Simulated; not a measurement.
**CH4AlFS: geometry relaxation (part 1 of 2)**

CH4AlFS, computed with RKS PBE0-D4/def2-TZVP.

Figures and captions count atoms from 1; the log counts them from 0 in places.

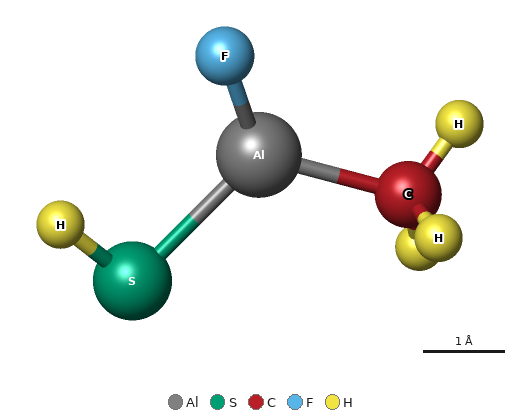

*The structure as given in the input (ball-and-stick view, seen at a tilt). Sticks mark near contacts.*

### Input
```yaml
crystal:
  periodic: [false, false, false]
  atoms:
    - {symbol: Al, position_ang: [-0.186671, 0.191524, 0.352178]}
    - {symbol: S, position_ang: [0.815968, 2.174268, 0.110297]}
    - {symbol: C, position_ang: [-1.473697, -0.379462, -0.979783]}
    - {symbol: F, position_ang: [-0.348706, -0.292860, 1.946974]}
    - {symbol: H, position_ang: [1.119953, 2.252984, 1.417533]}
    - {symbol: H, position_ang: [-1.119183, -0.174911, -1.994475]}
    - {symbol: H, position_ang: [-1.680119, -1.451536, -0.910629]}
    - {symbol: H, position_ang: [-2.426282, 0.144332, -0.859763]}
basis:
  gaussian: {orbitals: def2-TZVP}
hamiltonian: {xc: pbe0, dispersion: d4}
relax: {f_tol: 0.005, max_steps: 200}
```

Command:
```bash
dft run in.yaml --threads 8 --pin off --events-out ev --progress --plain --max-ram 19148MiB
```

### What the program printed
```
Functional definition: PBE0
  name "PBE0"
  cite "Adamo & Barone, J. Chem. Phys. 110, 6158 (1999) doi:10.1063/1.478522"
  cite "Perdew, Burke & Ernzerhof, Phys. Rev. Lett. 77, 3865 (1996) doi:10.1103/PhysRevLett.77.3865"
  parent pbe
  parameter a = 0.25
  parameter kappa = 0.804
  parameter beta = 0.06672455060314922
  exchange = (1 - a)*pbe_x(kappa = kappa, mu = beta*pi^2/3) + a*exact_x
  correlation = pbe_c(beta = beta)
1062 factors; their error is unknown
mean field evaluation 1: about -21238.5080 eV, gradient 6.2e1 eV
mean field evaluation 2: about -21232.7464 eV, gradient 8.3e1 eV
mean field evaluation 4: about -21246.2458 eV, gradient 3.9e0 eV
mean field evaluation 8: about -21246.2760 eV, gradient 5.1e-2 eV
mean field evaluation 16: about -21246.3186 eV, gradient 1.8e-5 eV
mean field -21246.31859918 eV, -780.7878072478 hartree, gradient 1.8e-5 eV, S^2 0.000000; 0 other end points of the search recorded, 0 dependent functions left out
the calculation of the forces begins
reference -21246.31862881 eV, -780.7878083368 hartree; 24, 24 occupied and 136, 136 virtual orbitals, 1062 factors
relax step   1: F+E_penalty+E_count = -21246.44075084 eV  Δ(F+E_penalty+E_count) = +0.000e0 eV  max|allowed force component| = 1.176e0 eV/Å  Δτ_max = 0.0000 Å  (27 SCF iters, accepted)
these checks for a lower state are left out or cut short: starts, cluster_reference, orbital_swaps, neighbouring_geometries, increment
1062 factors; their error is unknown
mean field -21246.46505001 eV, -780.7931892167 hartree, gradient 2.6e-5 eV, S^2 0.000000; 0 other end points of the search recorded, 0 dependent functions left out
[... from here on the field's lines of each further geometry are left out, up to the last ...]
relax step   2: F+E_penalty+E_count = -21246.58642145 eV  Δ(F+E_penalty+E_count) = -1.457e-1 eV  max|allowed force component| = 8.798e-1 eV/Å  Δτ_max = 0.1947 Å  (36 SCF iters, accepted)
relax step   3: F+E_penalty+E_count = -21246.60262432 eV  Δ(F+E_penalty+E_count) = -1.620e-2 eV  max|allowed force component| = 7.307e-1 eV/Å  Δτ_max = 0.0376 Å  (29 SCF iters, accepted)
relax step   4: F+E_penalty+E_count = -21246.62147811 eV  Δ(F+E_penalty+E_count) = -1.885e-2 eV  max|allowed force component| = 2.982e-1 eV/Å  Δτ_max = 0.1002 Å  (30 SCF iters, accepted)
relax step   5: F+E_penalty+E_count = -21246.62473608 eV  Δ(F+E_penalty+E_count) = -3.258e-3 eV  max|allowed force component| = 1.280e-1 eV/Å  Δτ_max = 0.0104 Å  (31 SCF iters, accepted)
relax step   6: F+E_penalty+E_count = -21246.62557367 eV  Δ(F+E_penalty+E_count) = -8.376e-4 eV  max|allowed force component| = 4.470e-2 eV/Å  Δτ_max = 0.0326 Å  (29 SCF iters, accepted)
relax step   7: F+E_penalty+E_count = -21246.62597581 eV  Δ(F+E_penalty+E_count) = -4.021e-4 eV  max|allowed force component| = 1.712e-2 eV/Å  Δτ_max = 0.0292 Å  (29 SCF iters, accepted)
relax step   8: F+E_penalty+E_count = -21246.62625515 eV  Δ(F+E_penalty+E_count) = -2.793e-4 eV  max|allowed force component| = 7.246e-2 eV/Å  Δτ_max = 0.0466 Å  (28 SCF iters, accepted)
relax step   9: F+E_penalty+E_count = -21246.62646422 eV  Δ(F+E_penalty+E_count) = -2.091e-4 eV  max|allowed force component| = 5.883e-2 eV/Å  Δτ_max = 0.0215 Å  (29 SCF iters, accepted)
relax step  10: F+E_penalty+E_count = -21246.62675960 eV  Δ(F+E_penalty+E_count) = -2.954e-4 eV  max|allowed force component| = 8.043e-2 eV/Å  Δτ_max = 0.0381 Å  (28 SCF iters, accepted)
relax step  11: F+E_penalty+E_count = -21246.62700069 eV  Δ(F+E_penalty+E_count) = -2.411e-4 eV  max|allowed force component| = 6.702e-2 eV/Å  Δτ_max = 0.0173 Å  (30 SCF iters, accepted)
relax step  12: F+E_penalty+E_count = -21246.62749383 eV  Δ(F+E_penalty+E_count) = -4.931e-4 eV  max|allowed force component| = 4.259e-2 eV/Å  Δτ_max = 0.0557 Å  (28 SCF iters, accepted)
relax step  13: F+E_penalty+E_count = -21246.62755287 eV  Δ(F+E_penalty+E_count) = -5.905e-5 eV  max|allowed force component| = 8.441e-2 eV/Å  Δτ_max = 0.0587 Å  (28 SCF iters, accepted)
relax step  14: F+E_penalty+E_count = -21246.62788100 eV  Δ(F+E_penalty+E_count) = -3.281e-4 eV  max|allowed force component| = 2.075e-2 eV/Å  Δτ_max = 0.0122 Å  (31 SCF iters, accepted)
relax step  15: F+E_penalty+E_count = -21246.62798458 eV  Δ(F+E_penalty+E_count) = -1.036e-4 eV  max|allowed force component| = 2.617e-3 eV/Å  Δτ_max = 0.0118 Å  (30 SCF iters, accepted)
relax step  16: F+E_penalty+E_count = -21246.62808743 eV  Δ(F+E_penalty+E_count) = -1.028e-4 eV  max|allowed force component| = 1.588e-2 eV/Å  Δτ_max = 0.0325 Å  (29 SCF iters, accepted)
relax step  17: F+E_penalty+E_count = -21246.62794312 eV  Δ(F+E_penalty+E_count) = +1.443e-4 eV  max|allowed force component| = 7.319e-2 eV/Å  Δτ_max = 0.0506 Å  (28 SCF iters, rejected (line search))
relax step  18: F+E_penalty+E_count = -21246.62816715 eV  Δ(F+E_penalty+E_count) = -7.972e-5 eV  max|allowed force component| = 1.818e-2 eV/Å  Δτ_max = 0.0250 Å  (29 SCF iters, accepted)
relax step  19: F+E_penalty+E_count = -21246.62819191 eV  Δ(F+E_penalty+E_count) = -2.476e-5 eV  max|allowed force component| = 2.255e-2 eV/Å  Δτ_max = 0.0185 Å  (30 SCF iters, accepted)
relax step  20: F+E_penalty+E_count = -21246.62821667 eV  Δ(F+E_penalty+E_count) = -2.476e-5 eV  max|allowed force component| = 1.287e-2 eV/Å  Δτ_max = 0.0085 Å  (31 SCF iters, accepted)
relax step  21: F+E_penalty+E_count = -21246.62823162 eV  Δ(F+E_penalty+E_count) = -1.494e-5 eV  max|allowed force component| = 1.109e-2 eV/Å  Δτ_max = 0.0217 Å  (30 SCF iters, accepted)
relax step  22: F+E_penalty+E_count = -21246.62824402 eV  Δ(F+E_penalty+E_count) = -1.240e-5 eV  max|allowed force component| = 5.156e-3 eV/Å  Δτ_max = 0.0030 Å  (23 SCF iters, accepted)
the calculation of the forces begins
reference -21246.50619194 eV, -780.7947011546 hartree; 24, 24 occupied and 136, 136 virtual orbitals, 1062 factors
relax step  23: F+E_penalty+E_count = -21246.62824504 eV  Δ(F+E_penalty+E_count) = -1.026e-6 eV  max|allowed force component| = 3.811e-3 eV/Å  Δτ_max = 0.0005 Å  (21 SCF iters, accepted)
```

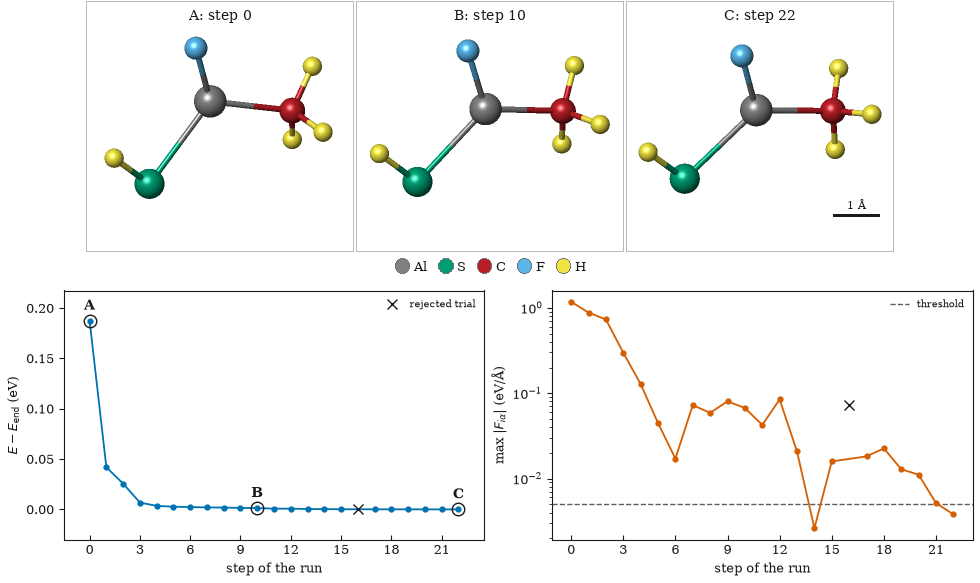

*Frames of the relaxation (ball-and-stick view, seen at a tilt) above the curves, on which the letters mark them (the first geometry is step 0 here and step 1 in the log).*

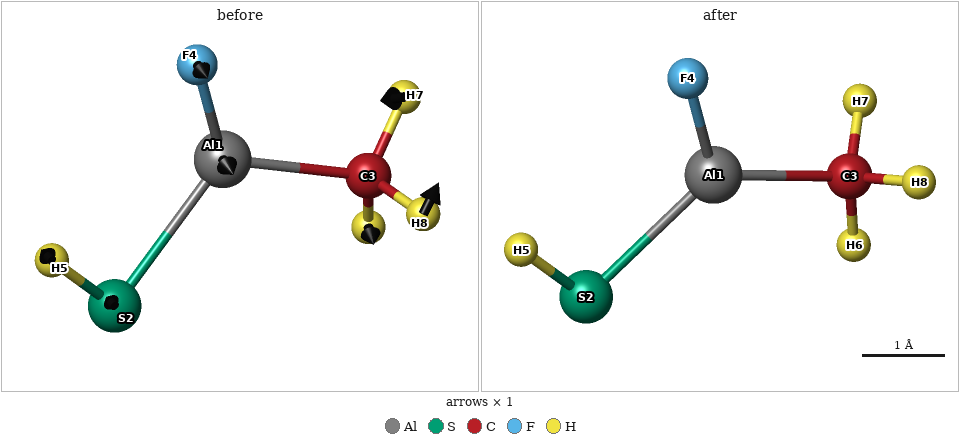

*Before (left) and after (right) the relaxation, at one scale (ball-and-stick view, seen at a tilt). The black arrows give the displacements, at true length.*

The energy falls by 0.187 eV in 22 geometry steps. The largest force component goes from 1.2 to 0.0038 eV/Å. The line search rejected the trial step at point 16 (counted from 0) and went back. The atom that moves furthest after the best rigid fit is H8 (0.44 Å). By element the largest moves are H 0.44 Å, Al 0.35 Å, F 0.29 Å, S 0.22 Å, C 0.02 Å. Among the contacts that change: Al1–S2 2.235 → 2.177 Å, Al1–F4 1.675 → 1.652 Å, Al1–C3 1.938 → 1.932 Å. Among the angles that change: S2–Al1–C3 119.0° → 123.2°, S2–Al1–F4 113.8° → 116.0°. (Atoms are counted from 1 in the order of the input.)

```
1062 factors; their error is unknown
mean field -21246.50616204 eV, -780.7947000560 hartree, gradient 1.4e-5 eV, S^2 0.000000; 1 other end points of the search recorded, 0 dependent functions left out
the calculation of the forces begins
reference -21246.50619194 eV, -780.7947011546 hartree; 24, 24 occupied and 136, 136 virtual orbitals, 1062 factors
Total energy: -21246.62827494 eV, -780.7991876220 hartree
Atom 0 at    -0.432772     0.425228     0.422253 Å, force     0.001069     0.000678     0.003321 eV/Å
Atom 1 at     0.988565     2.038302     0.080491 Å, force    -0.000670    -0.001714     0.002707 eV/Å
Atom 2 at    -1.488387    -0.371979    -0.985457 Å, force    -0.000930     0.001063    -0.000250 eV/Å
Atom 3 at    -0.571857    -0.099626     1.982664 Å, force     0.000368     0.001029    -0.003811 eV/Å
Atom 4 at     1.330137     2.093733     1.380085 Å, force    -0.000652    -0.000058    -0.002438 eV/Å
Atom 5 at    -1.277144     0.081074    -1.956594 Å, force    -0.000391    -0.001057     0.001471 eV/Å
Atom 6 at    -1.290427    -1.445072    -1.059641 Å, force     0.000054     0.000522    -0.000221 eV/Å
Atom 7 at    -2.556853    -0.257321    -0.781471 Å, force     0.001153    -0.000464    -0.000781 eV/Å
Dipole moment:    -0.113530    -0.075865    -0.193341 e Å
```

### Trajectory as extended XYZ (Å, eV, eV/Å), 23 frames, from step=1 to step=23
```
8
Properties=species:S:1:pos:R:3:forces:R:3 step=1 energy=-21246.44075
Al   -0.1867    0.1915    0.3522   -0.6583   1.1764   0.7102
S     0.8160    2.1743    0.1103   -0.0692  -0.7184   0.0044
C    -1.4737   -0.3795   -0.9798    0.3398  -0.4637  -0.2532
F    -0.3487   -0.2929    1.9470    0.3212  -0.0782  -0.6353
H     1.1200    2.2530    1.4175    0.0161  -0.0305   0.0004
H    -1.1192   -0.1749   -1.9945   -0.0122  -0.0036   0.0210
H    -1.6801   -1.4515   -0.9106   -0.0363   0.0228  -0.0324
H    -2.4263    0.1443   -0.8598    0.0989   0.0950   0.1850
8
Properties=species:S:1:pos:R:3:forces:R:3 step=2 energy=-21246.58642
Al   -0.3171    0.3300    0.3937   -0.0169  -0.2221   0.6610
S     0.8454    2.1762    0.1073   -0.1887  -0.3153   0.0700
C    -1.4754   -0.3931   -0.9895    0.1960  -0.0027   0.0700
F    -0.2952   -0.3594    1.9356    0.0424   0.4247  -0.8798
H     1.1451    2.2387    1.4162    0.0503   0.0015   0.0167
H    -1.0986   -0.1984   -1.9976   -0.0099   0.0440   0.0609
H    -1.6754   -1.4641   -0.8980    0.0426   0.0818   0.0811
H    -2.4277    0.1344   -0.8855   -0.1159  -0.0121  -0.0800
8
Properties=species:S:1:pos:R:3:forces:R:3 step=3 energy=-21246.60262
Al   -0.3314    0.3380    0.3951   -0.0296  -0.1890   0.6070
S     0.8239    2.1790    0.1171   -0.0943  -0.1908   0.0644
C    -1.4796   -0.3893   -0.9888    0.1299   0.0039   0.0476
F    -0.2928   -0.3467    1.9311    0.0229   0.3282  -0.7307
H     1.1781    2.2207    1.4148    0.0155  -0.0147  -0.0274
H    -1.0920   -0.1956   -1.9927   -0.0095   0.0300   0.0407
H    -1.6605   -1.4626   -0.8896    0.0243   0.0578   0.0552
H    -2.4443    0.1210   -0.9047   -0.0592  -0.0254  -0.0567
8
Properties=species:S:1:pos:R:3:forces:R:3 step=4 energy=-21246.62148
Al   -0.3736    0.3726    0.4052   -0.0539  -0.0827   0.1968
S     0.7745    2.1956    0.1338    0.1719   0.0386   0.2885
C    -1.4873   -0.3761   -0.9829   -0.1285  -0.0003  -0.0135
F    -0.2856   -0.3178    1.9109   -0.0013   0.0547  -0.1763
H     1.2471    2.1486    1.4054   -0.1121   0.0195  -0.2982
H    -1.0717   -0.1884   -1.9764   -0.0060   0.0067   0.0116
H    -1.6169   -1.4549   -0.8596   -0.0104   0.0457  -0.0039
H    -2.4851    0.0847   -0.9541    0.1403  -0.0822  -0.0050
8
Properties=species:S:1:pos:R:3:forces:R:3 step=5 energy=-21246.62474
Al   -0.3779    0.3739    0.4085   -0.0074  -0.0272   0.0737
S     0.7812    2.1953    0.1368    0.0635   0.0057   0.1219
C    -1.4885   -0.3771   -0.9821   -0.0613   0.0109  -0.0061
F    -0.2834   -0.3258    1.9047   -0.0021   0.0210  -0.0638
H     1.2456    2.1588    1.4039   -0.0493   0.0031  -0.1280
H    -1.0701   -0.1904   -1.9743   -0.0027   0.0050   0.0056
H    -1.6226   -1.4546   -0.8587    0.0031   0.0207   0.0048
H    -2.4831    0.0843   -0.9564    0.0561  -0.0392  -0.0082
8
Properties=species:S:1:pos:R:3:forces:R:3 step=6 energy=-21246.62557
Al   -0.3836    0.3788    0.4115    0.0052  -0.0101  -0.0223
S     0.8084    2.1790    0.1294   -0.0081   0.0005   0.0038
C    -1.4912   -0.3749   -0.9820    0.0447  -0.0042   0.0192
F    -0.3013   -0.3186    1.9065   -0.0049   0.0036   0.0120
H     1.2413    2.1629    1.4025    0.0062  -0.0032  -0.0008
H    -1.0808   -0.1675   -1.9733   -0.0093   0.0024  -0.0002
H    -1.5984   -1.4562   -0.8682    0.0015   0.0050  -0.0008
H    -2.4933    0.0608   -0.9440   -0.0353   0.0060  -0.0109
```

The PBE0-D4/def2-TZVP relaxation behind this (8 atoms in its input) took 14 s (wall time) on 8 threads of Intel Xeon 6975P-C. The host was shared, so the time is rough. The program was a development build.
